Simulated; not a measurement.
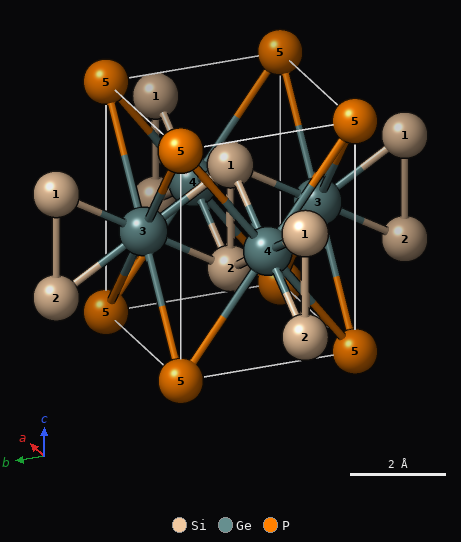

**Figure 1.** The structure as given in the input (ball-and-stick view of the cell of the calculation, seen at an oblique angle; bonded neighbours outside the cell are drawn too; atoms are numbered from 1 in the order of the input). An atom can appear more than once, as a periodic image.

# Single-point calculation, with input and output: Ge₂Si₂P

- system: Ge₂Si₂P (5 atoms in the cell)
- method: DFT PBE, scalar-relativistic, plane waves, PAW, no spin polarisation

The structure was made by a generator, so it may or may not be a known phase. Figures and captions count atoms from 1; the log counts them from 0 in places.

## Log
```
Engine: dft, x86_64-unknown-linux-gnu
Pseudopotentials: kind: paw
Pseudopotential: Si, paw, valence charge 4, recommended cutoff 420 eV (normal), Si.paw
Pseudopotential: Ge, paw, valence charge 14, recommended cutoff 420 eV (normal), Ge.paw
Pseudopotential: P, paw, valence charge 5, recommended cutoff 420 eV (normal), P.paw
Functional definition: PBE
  parameter kappa = 0.804
  parameter beta = 0.06672455060314922
  exchange = pbe_x(kappa = kappa, mu = beta*pi^2/3)
  correlation = pbe_c(beta = beta)
Crystal: 5 atoms, lattice volume = 86.137 Å³
Basis set: ecut = 420 eV, 1673 PW (Γ), exchange–correlation on 54×54×72 points (8 copies of the dense FFT grid, shifted against one another)
Bands: 26, of which v1, the nominal top of the filled ones, is band 21 counted from 1 (20 counted from 0)
Symmetry: 16 space group operations
Space group: P4/mmm (ITA 123), of the structure as read, at distance tolerance 4.4e-5 Å
k-points: 18 of 64
Non-local potential: Si, projectors of the file, l = 0: 2, l = 1: 2, l = 2: 2
Non-local potential: Ge, projectors of the file, l = 0: 2, l = 1: 2, l = 2: 3, l = 3: 1
Non-local potential: P, projectors of the file, l = 0: 2, l = 1: 2, l = 2: 2
PAW form: soft (Blöchl's): semilocal exchange-correlation on the pseudo side does not see the compensation charge
PAW one-centre angular grid: Si, 110 points (default); XC on 64 Gauss nodes
PAW one-centre angular grid: Ge, 590 points (default); XC on 64 Gauss nodes
PAW one-centre angular grid: P, 110 points (default); XC on 64 Gauss nodes
Initial density: superposition of atomic densities (neutral atoms: chi_scale 0, normalization atom), corrected by the library's trained network
Initial wavefunctions: pseudopotential atomic-orbital guess
Functional: x = pbe(κ = 0.804, μ = 0.2195149727645171), c = pbe(β = 0.06672455060314922)
SCF iter   1: F=—  HF=-10610.815922 eV  |F-HF|=—  |Δ(HF+E_count)|=         —  Δρ=7.11e-3  dr2=1.49e-1  ethr=1.77e-3  ⟨swp⟩=6.1  Hψ=2175  notcnv=0
preconditioner: auto → Kerker (q_TF=auto, 2.411 Å⁻¹)  [metal: Δε(μ)=0.024 eV  Ē_g=17.358 eV  σ=0.100 eV  W_gap=0.13  n_scr=20 (ndim 8)  ℏωp=25.6 eV  f_vac=0.000  D(μ)=3.26/eV (n_scr^D=28)]
SCF iter   2: F=—  HF=-10610.794414 eV  |F-HF|=—  |Δ(HF+E_count)|=   2.15e-2  Δρ=2.37e-3  dr2=1.12e-2  ethr=3.64e-4  ⟨swp⟩=1.1  Hψ=614  notcnv=0
SCF iter   3: F=—  HF=-10610.793131 eV  |F-HF|=—  |Δ(HF+E_count)|=   1.28e-3  Δρ=9.28e-4  dr2=9.20e-4  ethr=2.73e-5  ⟨swp⟩=1.4  Hψ=469  notcnv=0
SCF iter   4: F=—  HF=-10610.793124 eV  |F-HF|=—  |Δ(HF+E_count)|=   7.24e-6  Δρ=2.06e-4  dr2=3.66e-5  ethr=2.24e-6  ⟨swp⟩=2.0  Hψ=622  notcnv=0
SCF iter   5: F=—  HF=-10610.793093 eV  |F-HF|=—  |Δ(HF+E_count)|=   3.02e-5  Δρ=9.47e-5  dr2=1.00e-5  ethr=8.92e-8  ⟨swp⟩=2.3  Hψ=787  notcnv=0
SCF iter   6: F=—  HF=-10610.793091 eV  |F-HF|=—  |Δ(HF+E_count)|=   1.99e-6  Δρ=2.19e-5  dr2=8.34e-7  ethr=2.44e-8  ⟨swp⟩=2.0  Hψ=819  notcnv=0
SCF iter   7: F=—  HF=-10610.793091 eV  |F-HF|=—  |Δ(HF+E_count)|=   1.08e-7  Δρ=8.37e-6  dr2=1.37e-7  ethr=2.44e-10  ⟨swp⟩=7.4  Hψ=2078  notcnv=0
SCF iter   8: F=-10610.793091 eV  HF=-10610.793091 eV  |F-HF|=4.18e-10  |Δ(HF+E_count)|=   6.34e-9  Δρ=1.70e-6  dr2=3.45e-9  ethr=2.44e-10  ⟨swp⟩=4.1  Hψ=1383  notcnv=0
SCF 1 converged in 8 iterations: F = -10610.793091 eV  dr2 = 3.45e-9
  greatest PAW one-centre occupation: 0.998 electrons in one spin orbital (limit 2), on the Ge atom at site 3 (counted from 0), in its partial waves of l = 2
SCF converged after 8 iterations
Free energy (F): -10610.793091 eV
Harris-Foulkes:  -10610.793091 eV  (|F-HF|=4.18e-10)
Internal energy: -10610.773986 eV  (E = F + TS)
E sigma→0 (E₀):  -10610.783539 eV
Entropy (-TS):   -0.019105 eV (-3.821 meV/atom)
Fermi energy:    9.866779 eV
--- Per-component energies (eV) ---
  E_band       = -219.262816
  E_kinetic    = 380.526788
  E_local      = -5665.457246  (includes V_loc(G=0)·N_el)
  E_nonlocal   = 921.995200
  E_hartree    = 2530.667700
  E_xc         = -326.712658
  E_vxc        = -288.209972  (∫ρ·V_xc dr)
  E_paw        = -5629.454230  (= ΣΔE_a)
  E_vpaw       = -629.453157  (= ΣTr[D̂ρ^β])
  E_aug_tail   = 0.000637  (compensation charges beyond the density's cutoff)
  E_ewald      = -2822.340178
  E_smearing   = -0.019105  (= −TS)
  E_closure    = 0.000000  (closes the sum)
  Σ components = -10610.793091   (vs F -10610.793091, Δ=0.00e0)
--- Forces (eV/Å), atoms counted from 1 ---
  atom   1  Si     0.00000000     0.00000000     6.04713182
  atom   2  Si     0.00000000     0.00000000    -6.04713182
  atom   3  Ge     0.00000000     0.00000000     0.00000000
  atom   4  Ge     0.00000000     0.00000000     0.00000000
  atom   5  P      0.00000000     0.00000000     0.00000000
  max |Σ_I F_I| component: 1.30e-18 eV/Å
--- Stress (GPa, compression-positive) ---
       20.674913       0.000000       0.000000
        0.000000      20.674913       0.000000
        0.000000       0.000000      14.456648
  P = ⅓ Tr σ = 18.6022 GPa (186.022 kbar)
--- Band table (eV; the first three rows and the last of 18) ---
  k-point 0: bands = ["-15.3632", "-15.3484", "-15.2256", "-15.2256", "-15.2038", "-15.1973", "-15.1491", "-15.1491", "-15.1129", "-15.1004", "-5.2279", "0.2540", "1.6874", "3.6924", "3.6924", "3.9094", "5.7248", "8.2081", "9.4300", "9.4300", "9.8655", "10.6652", "10.6878", "10.6878", "13.2613", "13.2613"]
  k-point 1: bands = ["-15.3632", "-15.3484", "-15.2257", "-15.2257", "-15.2038", "-15.1972", "-15.1491", "-15.1491", "-15.1129", "-15.1003", "-5.1194", "-0.7367", "2.8507", "3.7826", "3.7826", "3.9507", "6.4510", "7.1604", "8.4673", "8.4673", "10.2223", "10.9906", "11.8530", "11.8530", "12.3584", "13.4332"]
  k-point 2: bands = ["-15.3631", "-15.3484", "-15.2257", "-15.2257", "-15.2038", "-15.1971", "-15.1491", "-15.1491", "-15.1129", "-15.1003", "-4.9953", "-1.3389", "3.6399", "3.8828", "3.8828", "3.9937", "6.4063", "7.9052", "7.9052", "8.4362", "9.0342", "9.8638", "12.3721", "12.7805", "12.7805", "13.3295"]
  k-point 17: bands = ["-15.2853", "-15.2853", "-15.2633", "-15.2499", "-15.2499", "-15.1925", "-15.1743", "-15.1325", "-15.1088", "-15.1088", "-2.3714", "-0.4238", "-0.4238", "0.7234", "2.9390", "4.0204", "4.5596", "4.5596", "10.3267", "10.8838", "10.8838", "10.9280", "11.7071", "14.1650", "14.4868", "14.4868"]
```

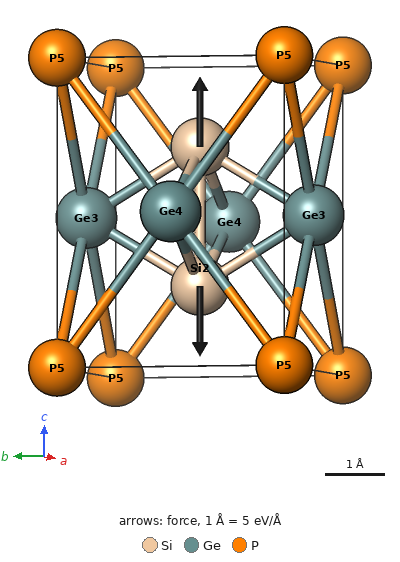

**Figure 2.** Forces on the atoms as black arrows (ball-and-stick view of the cell of the calculation, seen at an oblique angle; atoms are numbered from 1 in the order of the input). The largest act on Si1, Si2 (6.05 eV/Å). The geometry is not a stationary point of this energy.

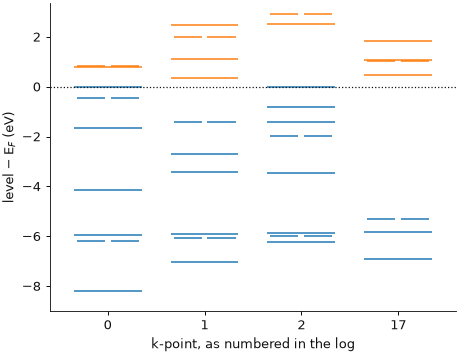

**Figure 3.** Kohn–Sham levels near the Fermi level (dotted) at the few k-points that the log prints; levels within 0.02 eV of each other stand side by side. The system is metallic on the full mesh.

This output came from the following input.

## Input file
```yaml
crystal:
  lattice:
    - [4.02389889, 0.0, 0.0]
    - [0.0, 4.02389889, 0.0]
    - [0.0, 0.0, 5.31979235]
  atoms:
    - { symbol: Si, position: [0.5, 0.5, 0.72470683] }
    - { symbol: Si, position: [0.5, 0.5, 0.27529317] }
    - { symbol: Ge, position: [0.5, 0.0, 0.5] }
    - { symbol: Ge, position: [0.0, 0.5, 0.5] }
    - { symbol: P, position: [0.0, 0.0, 0.0] }
basis:
  ecutwfc: 420
kpoints:
  mp_grid: { grid: [4, 4, 4] }
hamiltonian:
  xc: pbe
scf:
  occupations: { method: gaussian, width: 0.1 }
  lower_state_search: "off"
output:
  forces: true
  stress: true
  eigenvalues: true
```

Launch command:
```bash
dft run input.yaml --threads 1 --pin off --max-ram 2560MiB --backend cpu --events-out ev --progress --plain --runs-dir out
```

## Key numbers

| quantity | value |
| --- | --- |
| outcome | converged |
| space group (tolerance 0.01 Å) | P4/mmm (123) |
| electrons treated | 41 |
| free energy | −10610.7931 eV |
| Fermi energy | 9.867 eV |
| gap on the k-point mesh | none (metallic) |
| pressure | 18.60 GPa |
| largest force (length of the vector) | 6.047 eV/Å |
| hardware | 1 thread of Intel Xeon (Sapphire Rapids), 32 GiB of memory available, shared host |
| wall time | 1.9 s |
| peak memory | 0.38 GiB |

## Remarks

The cell is under a pressure of 18.6 GPa at this level, so it is not at its equilibrium volume.
